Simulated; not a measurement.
**Single-point calculation, with input and output: NiHO₂**

NiHO₂ (P3m1, 4 atoms in the cell), computed with DFT r2SCAN+U, scalar-relativistic, plane waves, PAW, Ueff = 6.2 eV on Ni d, spin-polarised.

The structure derives from a Materials Project entry. Figures and captions count atoms from 1; the log counts them from 0 in places.

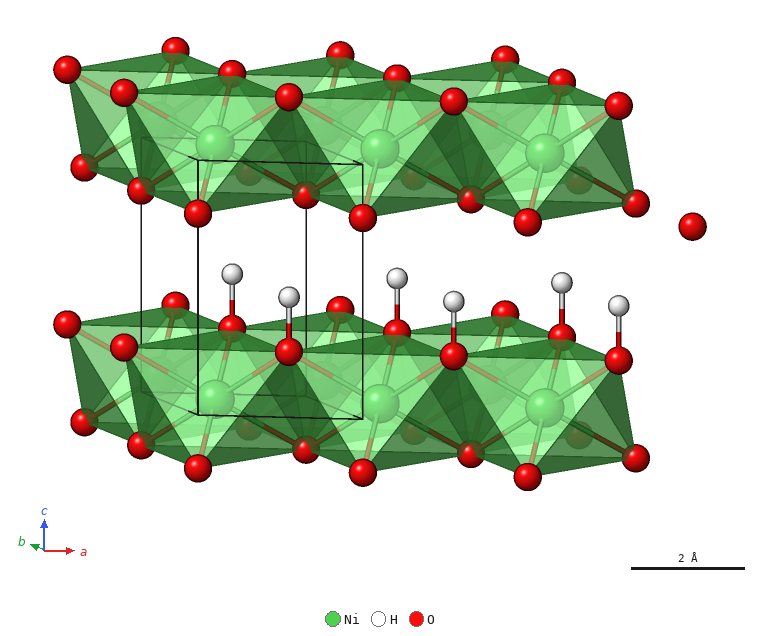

*The structure as given in the input (polyhedral view of the cell of the calculation, repeated 3 × 2 × 1, seen slightly off an axis; polyhedra are completed across the faces of the cell). An atom can appear more than once, as a periodic image.*

Input file:
```yaml
crystal:
  lattice:
    - [2.9785592401, 0.0, 0.0]
    - [-1.4892796201, 2.5795079686, 0.0]
    - [0.0, 0.0, 4.5792495831]
  atoms:
    - { symbol: Ni, position: [0.33333333, 0.66666667, 0.007101], spin: 1.4 }
    - { symbol: H, position: [0.66666667, 0.33333333, 0.443563] }
    - { symbol: O, position: [0.0, 0.0, 0.790532], spin: -0.37 }
    - { symbol: O, position: [0.66666667, 0.33333333, 0.228834], spin: -0.02 }
magnetization:
  spin_polarized: true
basis:
  ecutwfc: 500
  fft_grid_basis: typed
kpoints:
  mp_grid: { grid: [12, 12, 6] }
hamiltonian:
  xc: r2scan
  hubbard: { sites: [{ species: Ni, l: d, u_eff: 6.2 }] }
  pseudopotentials: { kind: paw }
scf:
  occupations: { method: gaussian, width: 0.05 }
output:
  forces: true
  stress: true
  eigenvalues: true
  bader: true
  write_density: true
  volumetric_format: npy
  populations: true
```

Machine: 2 threads of AMD EPYC (Zen 3), 189 GiB of memory available, shared host.

Launch command:
```bash
dft run input.yaml --threads 2 --pin off --max-ram 4096MiB --backend cpu --events-out ev --progress --plain --runs-dir out
```

The program's output:
```
Ni: projections on atomic orbitals take those of the free atom [Ne] 3s2 3p6 3d8 4s2, of charge +0.00 (hamiltonian.pseudopotentials.projection_atoms); the dataset's partial waves leave at most 1.6e-6 of an orbital's norm unspanned inside its sphere
H: projections on atomic orbitals take those of the free atom 1s1, of charge +0.00 (hamiltonian.pseudopotentials.projection_atoms); the dataset's partial waves leave at most 1.2e-11 of an orbital's norm unspanned inside its sphere
O: projections on atomic orbitals take those of the free atom [He] 2s2 2p4, of charge +0.00 (hamiltonian.pseudopotentials.projection_atoms); the dataset's partial waves leave at most 1.9e-8 of an orbital's norm unspanned inside its sphere
Engine: dft, x86_64-unknown-linux-gnu
Pseudopotentials: kind: paw
Pseudopotential: Ni, paw, valence charge 18, recommended cutoff 500 eV (meta_gga), Ni.paw
Pseudopotential: H, paw, valence charge 1, recommended cutoff 500 eV (meta_gga), H.paw
Pseudopotential: O, paw, valence charge 6, recommended cutoff 500 eV (meta_gga), O.paw
Functional definition: r2SCAN
  parameter k0 = 0.174
  parameter k1 = 0.065
  parameter a1 = 4.9479
  exchange = r2scan_x(k0 = k0, k1 = k1, a1 = a1)
  correlation = r2scan_c
Crystal: 4 atoms, lattice volume = 35.183 Å³
Basis set: ecut = 500 eV, 905 PW (Γ), exchange–correlation on 96×96×144 points (64 copies of the dense FFT grid, shifted against one another)
Bands: 21, of which v1, the nominal top of the filled ones, is band 16 counted from 1 (15 counted from 0)
Symmetry: 6 space group operations
Space group: P3m1 (ITA 156), of the structure as read, at distance tolerance 3.3e-5 Å
Magnetic group: BNS 156.49 (UNI 1279), of the structure as read, at distance tolerance 3.3e-5 Å
k-points: 100 of 864 (time reversal used)
Non-local potential: Ni, projectors of the file, l = 0: 3, l = 1: 2, l = 2: 3, l = 3: 1
Non-local potential: H, projectors of the file, l = 0: 2, l = 1: 1
Non-local potential: O, projectors of the file, l = 0: 2, l = 1: 2, l = 2: 1
PAW form: soft (Blöchl's): semilocal exchange-correlation on the pseudo side does not see the compensation charge
PAW frozen core: Ni, regenerated for the run's functional (the file was generated under x = pbe(κ = 0.804, μ = 0.2195149727645171), c = pbe(β = 0.06672455060314922))
PAW frozen core: O, regenerated for the run's functional (the file was generated under x = pbe(κ = 0.804, μ = 0.2195149727645171), c = pbe(β = 0.06672455060314922))
PAW one-centre angular grid: Ni, 590 points (default); XC on 160 Gauss nodes
PAW one-centre angular grid: H, 302 points (default); XC on 160 Gauss nodes
PAW one-centre angular grid: O, 302 points (default); XC on 160 Gauss nodes
Initial density: superposition of atomic densities (chi_scale 0.1, normalization cell, long waves kept (reshape's long-wave potential 0.17 eV rms))
Starting moments: Σ|m| = 1.79 μB on 3 of 4 sites
Initial wavefunctions: pseudopotential atomic-orbital guess
Functional: x = r2scan, c = r2scan; τ floored in thin density (d = 2e-4 eV/Å³)
SCF iter   1: F=—  HF=-7001.690656 eV  |F-HF|=—  |Δ(HF+E_count)|=         —  Δρ=3.24e-1 (↑1.57e-1 ↓3.24e-1)  dr2=6.65e1  dr2_τ=2.01e-1  dr2_m=3.28e0  M=-0.529 μB ∫|m|=0.787 μB  β_m=0.30  ethr=3.10e-3  ⟨swp⟩=4.9  Hψ=17451  notcnv=0
preconditioner: auto → none  [metal: Δε(μ)=0.011 eV  Ē_g=17.249 eV  σ=0.050 eV  W_gap=0.13  n_scr=8 (ndim 8)  ℏωp=30.0 eV  f_vac=0.017  D(μ)=3.46/eV (n_scr^D=36)  sad-step TF]
SCF iter   2: F=—  HF=-6992.976598 eV  |F-HF|=—  |Δ(HF+E_count)|=    8.71e0  Δρ=6.82e-2 (↑6.82e-2 ↓6.52e-2)  dr2=4.38e0  dr2_τ=3.05e-1  dr2_m=2.73e-1  M=1.000 μB ∫|m|=1.109 μB  β_m=0.30  ethr=3.10e-3  ⟨swp⟩=4.2  Hψ=12414  notcnv=0  defer=200  κ⁻¹=1.0e0(r=1)
SCF iter   3: F=—  HF=-6993.325365 eV  |F-HF|=—  |Δ(HF+E_count)|=   3.49e-1  Δρ=6.34e-2 (↑3.93e-2 ↓6.34e-2)  dr2=1.53e0  dr2_τ=6.03e-2  dr2_m=2.35e-1  M=1.000 μB ∫|m|=1.377 μB  β_m=0.30  ethr=3.10e-3  ⟨swp⟩=3.0  Hψ=9670  notcnv=0  defer=199  κ⁻¹=8.5e-2(r=2)
SCF iter   4: F=—  HF=-6993.780892 eV  |F-HF|=—  |Δ(HF+E_count)|=   4.56e-1  Δρ=5.03e-2 (↑2.38e-2 ↓5.03e-2)  dr2=3.99e-1  dr2_τ=1.78e-2  dr2_m=1.88e-1  M=1.000 μB ∫|m|=1.422 μB  β_m=0.30  ethr=3.10e-3  ⟨swp⟩=3.3  Hψ=8860  notcnv=0  defer=201  κ⁻¹=4.0e-3(r=3)
SCF iter   5: F=—  HF=-6994.361288 eV  |F-HF|=—  |Δ(HF+E_count)|=   5.80e-1  Δρ=3.32e-2 (↑2.16e-2 ↓3.32e-2)  dr2=7.50e-2  dr2_τ=4.33e-3  dr2_m=1.87e-1  M=1.000 μB ∫|m|=1.546 μB  β_m=0.30  ethr=1.29e-3  ⟨swp⟩=3.1  Hψ=8552  notcnv=0  defer=203  κ⁻¹=1.6e-4(r=4)
SCF iter   6: F=—  HF=-6994.759074 eV  |F-HF|=—  |Δ(HF+E_count)|=   3.98e-1  Δρ=3.65e-2 (↑1.44e-2 ↓3.65e-2)  dr2=1.65e-1  dr2_τ=2.97e-3  dr2_m=1.94e-1  M=1.000 μB ∫|m|=1.696 μB  β_m=0.30  ethr=2.42e-4  ⟨swp⟩=2.6  Hψ=8123  notcnv=0  defer=202  κ⁻¹=6.7e-5(r=5)
SCF iter   7: F=—  HF=-6994.961140 eV  |F-HF|=—  |Δ(HF+E_count)|=   2.02e-1  Δρ=3.04e-2 (↑1.49e-2 ↓3.04e-2)  dr2=7.89e-2  dr2_τ=1.58e-3  dr2_m=1.63e-1  M=1.000 μB ∫|m|=1.795 μB  β_m=0.30  ethr=2.42e-4  ⟨swp⟩=2.4  Hψ=6650  notcnv=0  defer=202  κ⁻¹=2.0e-6(r=6)
SCF iter   8: F=—  HF=-6995.082009 eV  |F-HF|=—  |Δ(HF+E_count)|=   1.21e-1  Δρ=2.05e-2 (↑2.05e-2 ↓2.02e-2)  dr2=8.86e-4  dr2_τ=1.11e-3  dr2_m=1.33e-1  M=1.000 μB ∫|m|=1.878 μB  β_m=0.30  ethr=2.42e-4  ⟨swp⟩=2.5  Hψ=6788  notcnv=0  defer=204  κ⁻¹=1.2e-6(r=7)
SCF iter   9: F=—  HF=-6995.165491 eV  |F-HF|=—  |Δ(HF+E_count)|=   8.35e-2  Δρ=1.99e-2 (↑1.99e-2 ↓1.62e-2)  dr2=3.61e-3  dr2_τ=7.71e-4  dr2_m=1.05e-1  M=1.000 μB ∫|m|=1.948 μB  β_m=0.30  ethr=2.86e-6  ⟨swp⟩=2.0  Hψ=8721  notcnv=0  defer=199  κ⁻¹=1.1e-6(r=8)
SCF iter  10: F=—  HF=-6995.222229 eV  |F-HF|=—  |Δ(HF+E_count)|=   5.67e-2  Δρ=1.77e-2 (↑1.36e-2 ↓1.77e-2)  dr2=8.16e-3  dr2_τ=7.25e-4  dr2_m=7.86e-2  M=1.000 μB ∫|m|=2.007 μB  β_m=1.00  ethr=2.86e-6  ⟨swp⟩=2.1  Hψ=8019  notcnv=0  defer=199  κ⁻¹=7.5e-7(r=8)
SCF iter  11: F=—  HF=-6995.234570 eV  |F-HF|=—  |Δ(HF+E_count)|=   1.23e-2  Δρ=6.87e-3 (↑3.43e-3 ↓6.87e-3)  dr2=1.83e-2  dr2_τ=3.21e-4  dr2_m=5.42e-3  M=1.000 μB ∫|m|=2.083 μB  β_m=1.00  ethr=2.86e-6  ⟨swp⟩=3.0  Hψ=8631  notcnv=0  defer=199  κ⁻¹=1.9e-6(r=8)
SCF iter  12: F=—  HF=-6995.264827 eV  |F-HF|=—  |Δ(HF+E_count)|=   3.03e-2  Δρ=3.97e-3 (↑3.06e-3 ↓3.97e-3)  dr2=1.12e-2  dr2_τ=1.03e-4  dr2_m=1.90e-3  M=1.000 μB ∫|m|=2.127 μB  β_m=1.20  ethr=2.86e-6  ⟨swp⟩=2.0  Hψ=7937  notcnv=0  defer=199
Mixer restart at iter 12: flushing history
spin-set hold released at iteration 12 (site moments contracting): the magnetisation degrees of freedom join the quasi-Newton model from the next iteration; the mixer history was flushed
SCF iter  13: F=—  HF=-6995.285550 eV  |F-HF|=—  |Δ(HF+E_count)|=   2.07e-2  Δρ=2.08e-3 (↑2.08e-3 ↓1.63e-3)  dr2=1.84e-3  dr2_τ=1.42e-4  dr2_m=4.29e-4  M=1.000 μB ∫|m|=2.154 μB  β_m=1.20  ethr=2.86e-6  ⟨swp⟩=2.1  Hψ=8007  notcnv=0  defer=201  κ⁻¹=1.0e0(r=1)
SCF iter  14: F=—  HF=-6995.304683 eV  |F-HF|=—  |Δ(HF+E_count)|=   1.91e-2  Δρ=1.69e-3 (↑1.69e-3 ↓1.21e-3)  dr2=1.04e-3  dr2_τ=4.39e-5  dr2_m=4.38e-4  M=1.000 μB ∫|m|=2.177 μB  β_m=1.20  ethr=2.86e-6  ⟨swp⟩=2.0  Hψ=8643  notcnv=0  defer=203  κ⁻¹=9.4e-2(r=2)
SCF iter  15: F=—  HF=-6995.331818 eV  |F-HF|=—  |Δ(HF+E_count)|=   2.71e-2  Δρ=6.91e-4 (↑3.28e-4 ↓6.91e-4)  dr2=2.47e-4  dr2_τ=8.66e-6  dr2_m=1.90e-5  M=1.000 μB ∫|m|=2.227 μB  β_m=1.20  ethr=2.86e-6  ⟨swp⟩=2.0  Hψ=7930  notcnv=0  defer=203  κ⁻¹=4.7e-2(r=3)
SCF iter  16: F=—  HF=-6995.337505 eV  |F-HF|=—  |Δ(HF+E_count)|=   5.69e-3  Δρ=2.43e-4 (↑2.43e-4 ↓2.29e-4)  dr2=3.17e-5  dr2_τ=7.24e-7  dr2_m=2.06e-6  M=1.000 μB ∫|m|=2.254 μB  β_m=1.20  ethr=7.96e-7  ⟨swp⟩=2.0  Hψ=7783  notcnv=0  defer=203  κ⁻¹=3.3e-3(r=4)
SCF iter  17: F=—  HF=-6995.337748 eV  |F-HF|=—  |Δ(HF+E_count)|=   2.44e-4  Δρ=1.66e-4 (↑1.31e-4 ↓1.66e-4)  dr2=7.98e-6  dr2_τ=1.48e-7  dr2_m=9.61e-7  M=1.000 μB ∫|m|=2.257 μB  β_m=1.20  ethr=1.02e-7  ⟨swp⟩=2.2  Hψ=7075  notcnv=0  defer=203  κ⁻¹=4.2e-4(r=5)
SCF iter  18: F=—  HF=-6995.337865 eV  |F-HF|=—  |Δ(HF+E_count)|=   1.17e-4  Δρ=9.47e-5 (↑7.32e-5 ↓9.47e-5)  dr2=3.14e-6  dr2_τ=8.28e-8  dr2_m=2.21e-7  M=1.000 μB ∫|m|=2.259 μB  β_m=1.20  ethr=2.57e-8  ⟨swp⟩=2.0  Hψ=7094  notcnv=0  defer=203  κ⁻¹=1.4e-4(r=6)
SCF iter  19: F=—  HF=-6995.337885 eV  |F-HF|=—  |Δ(HF+E_count)|=   2.02e-5  Δρ=7.20e-5 (↑4.98e-5 ↓7.20e-5)  dr2=1.10e-6  dr2_τ=2.06e-8  dr2_m=8.80e-8  M=1.000 μB ∫|m|=2.260 μB  β_m=1.20  ethr=1.01e-8  ⟨swp⟩=2.0  Hψ=7094  notcnv=0  defer=203  κ⁻¹=2.9e-5(r=7)
SCF iter  20: F=—  HF=-6995.337893 eV  |F-HF|=—  |Δ(HF+E_count)|=   7.59e-6  Δρ=4.47e-5 (↑2.95e-5 ↓4.47e-5)  dr2=3.84e-7  dr2_τ=6.31e-9  dr2_m=2.62e-8  M=1.000 μB ∫|m|=2.260 μB  β_m=1.20  ethr=3.55e-9  ⟨swp⟩=2.0  Hψ=7093  notcnv=0  defer=203  κ⁻¹=5.2e-6(r=8)
SCF iter  21: F=—  HF=-6995.337897 eV  |F-HF|=—  |Δ(HF+E_count)|=   4.11e-6  Δρ=2.00e-5 (↑1.52e-5 ↓2.00e-5)  dr2=1.48e-7  dr2_τ=2.45e-9  dr2_m=1.01e-8  M=1.000 μB ∫|m|=2.260 μB  β_m=1.20  ethr=1.24e-9  ⟨swp⟩=2.0  Hψ=6988  notcnv=0  defer=203  κ⁻¹=1.5e-5(r=8)
SCF iter  22: F=—  HF=-6995.337899 eV  |F-HF|=—  |Δ(HF+E_count)|=   1.78e-6  Δρ=5.20e-6 (↑4.99e-6 ↓5.20e-6)  dr2=2.29e-8  dr2_τ=3.83e-10  dr2_m=1.01e-9  M=1.000 μB ∫|m|=2.260 μB  β_m=1.20  ethr=3.23e-10  ⟨swp⟩=9.8  Hψ=21519  notcnv=0  κ⁻¹=6.1e-6(r=8)
SCF iter  23: F=-6995.337899 eV  HF=-6995.337899 eV  |F-HF|=5.27e-8  |Δ(HF+E_count)|=   1.70e-7  Δρ=2.84e-6 (↑2.74e-6 ↓2.84e-6)  dr2=4.30e-9  dr2_τ=1.10e-10  dr2_m=4.22e-10  M=1.000 μB ∫|m|=2.260 μB  ethr=7.38e-11  ⟨swp⟩=4.1  Hψ=13509  notcnv=0
SCF 1 converged in 23 iterations: F = -6995.337899 eV  dr2 = 4.30e-9
  greatest PAW one-centre occupation: 1.002 electrons in one spin orbital (limit 2), on the Ni atom at site 0 (counted from 0), in its partial waves of l = 1
Symmetry: 2 space group operations
k-points: 242 of 864 (time reversal used)
Initial density: read from a saved state, or passed on in memory by an earlier SCF of this step, an earlier step, the calling program or the single point that the run made first
Starting moments: Σ|m| = 1.79 μB on 3 of 4 sites; this step starts from the density that it was given
Initial wavefunctions: those read from a saved state, or passed on in memory by an earlier step or the calling program
iter 1 solved again at ethr=1.39e-11 eV; its pass at ethr=3.23e-6 eV (dr2=4.30e-9 eV) is discarded
SCF iter   1: F=-6995.337899 eV  HF=-6995.337899 eV  |F-HF|=5.27e-8  |Δ(HF+E_count)|=         —  Δρ=2.84e-6 (↑2.74e-6 ↓2.84e-6)  dr2=4.30e-9  dr2_τ=1.10e-10  dr2_m=4.24e-10  M=1.000 μB ∫|m|=2.260 μB  ethr=1.39e-11  ⟨swp⟩=1.5  Hψ=54758  notcnv=0
preconditioner: auto → none  [metal: Δε(μ)=0.006 eV  Ē_g=16.461 eV  σ=0.050 eV  W_gap=0.07  n_scr=8 (ndim 8)  ℏωp=30.0 eV  f_vac=0.099  D(μ)=0.81/eV (n_scr^D=2)]
an SCF along what the orbitals of the run's state read of its open shells (or to have them read: on a GPU, or by another smearing), with 4 of the crystal's symmetry operations given up (242 k-points in place of 100), reached no lower state that the run goes on to. This is no proof of a minimum
this state was not tested for a lower state beside it, because the mixer in use, unlike msr1, does not test its closes by its own steps (another_mixer; see scf.mixing.algorithm and scf.lower_state_search)
SCF converged after 23 iterations
Magnetization: 1.0000 μB (16.0000 up, 15.0000 down)
Absolute magnetization: 2.2592 μB (∫|ρ↑−ρ↓|, with the PAW one-centre terms)
Spin contamination: 0.5396 ħ² per cell (⟨S²⟩ above its minimum at these occupations)
Per-site moments (μB) at R_I (Å): [(1.5302555884659201, 0.8188709151811779), (0.002799123451067837, 0.4056102945384105), (-0.4960836633384907, 0.8188709151811779), (-0.02550771536138377, 0.4056102945384105)]
Free energy (F): -6995.337899 eV
Harris-Foulkes:  -6995.337899 eV  (|F-HF|=5.27e-8)
Internal energy: -6995.336888 eV  (E = F + TS)
E sigma→0 (E₀):  -6995.337394 eV
Entropy (-TS):   -0.001011 eV (-0.253 meV/atom)
Fermi energy:    6.581524 eV
--- Per-component energies (eV) ---
  E_band       = -561.053560
  E_kinetic    = 636.478040
  E_local      = -5809.068176  (includes V_loc(G=0)·N_el)
  E_nonlocal   = 737.874685
  E_hartree    = 2417.766209
  E_xc         = -231.149189
  E_vxc        = -335.681819  (∫ρ·V_xc dr)
  E_hubbard    = 1.200230  (on-site DFT+U / exact-exchange correction)
  E_vhub       = -22.790387  (the Hubbard potential's part of the band-sum identity)
  E_paw        = -1961.164852  (= ΣΔE_a)
  E_vpaw       = -625.854324  (= ΣTr[D̂ρ^β])
  E_aug_tail   = 0.002013  (compensation charges beyond the density's cutoff)
  E_vtau       = 22.451218  (kinetic-family band-sum trace: ∫τ·v_τ [+ j·A + Jᵃ·Aᵃ] dr)
  E_ewald      = -2786.911898
  E_core_change = -0.363950  (= ΣΔE_core)
  E_smearing   = -0.001011  (= −TS)
  E_closure    = -0.000000  (closes the sum)
  Σ components = -6995.337899   (vs F -6995.337899, Δ=0.00e0)
--- Forces (eV/Å), atoms counted from 1 ---
  atom   1  Ni     0.00000000     0.00000000     0.15358983
  atom   2  H     -0.00000000    -0.00000000    -0.50908506
  atom   3  O      0.00000000    -0.00000000    -0.22810362
  atom   4  O      0.00000000     0.00000000     0.58357104
  max |Σ_I F_I| component: 2.78e-5 eV/Å
--- Stress (GPa, compression-positive) ---
        0.947536       0.000000       0.000000
        0.000000       0.947536       0.000000
        0.000000       0.000000      -1.315213
  P = ⅓ Tr σ = 0.1933 GPa (1.933 kbar)
--- Band table (eV; the first three rows and the last of 200) ---
  k-point 0 ↑: bands = ["-101.7856", "-60.6851", "-60.6851", "-60.5626", "-13.9612", "-11.1201", "-1.8136", "-0.6699", "-0.6699", "1.2459", "1.2459", "1.9437", "5.5291", "5.5291", "5.6950", "7.3219", "7.3219", "11.9646", "16.0068", "19.8977", "24.8022"]
  k-point 1 ↑: bands = ["-101.7856", "-60.6851", "-60.6851", "-60.5626", "-13.9254", "-11.1936", "-1.6402", "-0.6682", "-0.6682", "1.2452", "1.2452", "1.8558", "5.4630", "5.5086", "5.5086", "7.3457", "7.3457", "12.4200", "16.0165", "19.5234", "24.7740"]
  k-point 2 ↑: bands = ["-101.7856", "-60.6851", "-60.6851", "-60.5626", "-13.8489", "-11.3434", "-1.2488", "-0.6646", "-0.6646", "1.2440", "1.2440", "1.6265", "5.0531", "5.4687", "5.4687", "7.3918", "7.3918", "13.5037", "15.7940", "18.8895", "24.7347"]
  k-point 99 ↓: bands = ["-98.7890", "-57.8224", "-57.8222", "-57.7851", "-13.2477", "-11.6976", "-0.8478", "0.6297", "1.7442", "2.0184", "2.5327", "3.1870", "3.7280", "3.7973", "4.8896", "11.7198", "11.7485", "17.0477", "18.2904", "19.6601", "20.8291"]
Occupation matrices written to [file]
--- Löwdin populations: 4 sites ---
  site symbol       q [e]    m [muB]
     0     Ni     16.6387     1.5822
     1      H      0.5995     0.0126
     2      O      6.7925    -0.5513
     3      O      6.8168    -0.0636
  spilling = 0.004920 (of n_electrons = 31.000000)
--- Bader charges: 4 sites ---
  site symbol  charge [e]  shift [e]    m [muB]
     0     Ni      1.4527     0.0092     1.5915
     1      H      0.6210     0.0018     0.0080
     2      O     -0.9203     0.0047    -0.5280
     3      O     -1.1534     0.0027    -0.0715
  estimated error of the sums over rays = 2.1e-4 e
```

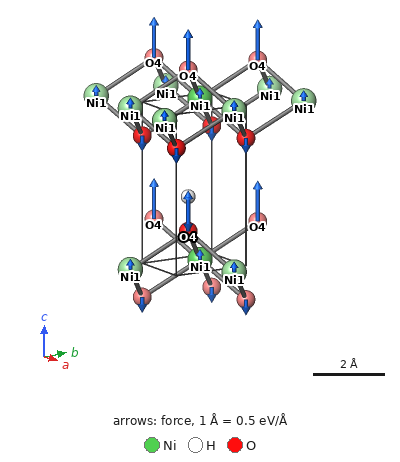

*Forces on the atoms as blue arrows (ball-and-stick view of the cell of the calculation, seen slightly off an axis; neighbours outside the cell are drawn fainter; atoms are numbered from 1 in the order of the input).*

The largest act on O4 (0.58 eV/Å); H2 (0.51 eV/Å); O3 (0.23 eV/Å). The geometry is not a stationary point of this energy.

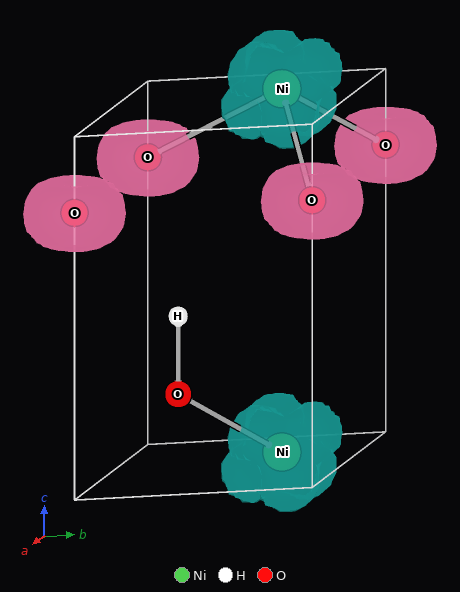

*Isosurfaces of the magnetisation density (up minus down) at +0.2 (teal) and −0.2 e/Å³ (pink), seen slightly off an axis. Sticks mark near contacts. The outline is the cell set on symmetry axes of the magnetic structure.*

The spin density sits on Ni: +1.5 μB; O: −0.5 μB in one cell of 4 atoms: ferrimagnetic. The cell of the calculation (4 atoms) carries 1.0 μB net. The fields are those of the smooth PAW valence density.

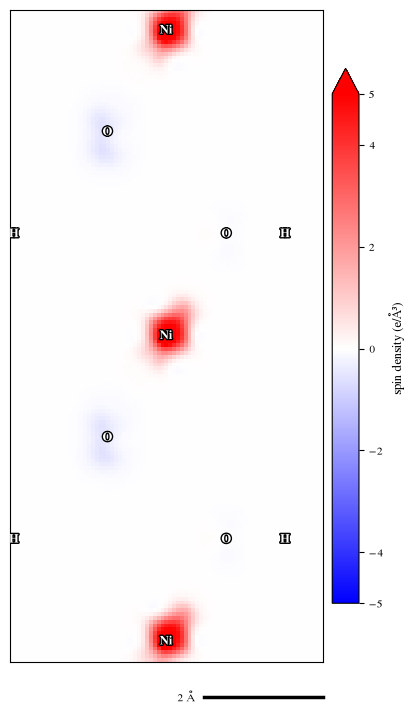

*Spin density on the (110) plane of the conventional cell of the magnetic structure.*

The section cuts through Ni, H and O sites. The spin density sits on Ni: +1.5 μB; O: −0.5 μB in one cell of 4 atoms: ferrimagnetic. The cell of the calculation (4 atoms) carries 1.0 μB net.

Summary:

- outcome: converged
- space group (tolerance 0.01 Å): P3m1 (156)
- electrons treated: 31
- free energy: −6995.3379 eV
- Fermi energy: 6.582 eV
- gap on the k-point mesh: none (metallic)
- net moment of the cell: 1.00 μB
- integrated absolute moment: 2.26 μB
- pressure: 0.19 GPa
- largest force (length of the vector): 0.584 eV/Å
- wall time: 3.2 min (CPU time 5.9 min)
- peak memory: 1.1 GiB

Notes:

Warnings of the run: the state was not tested for a lower one.
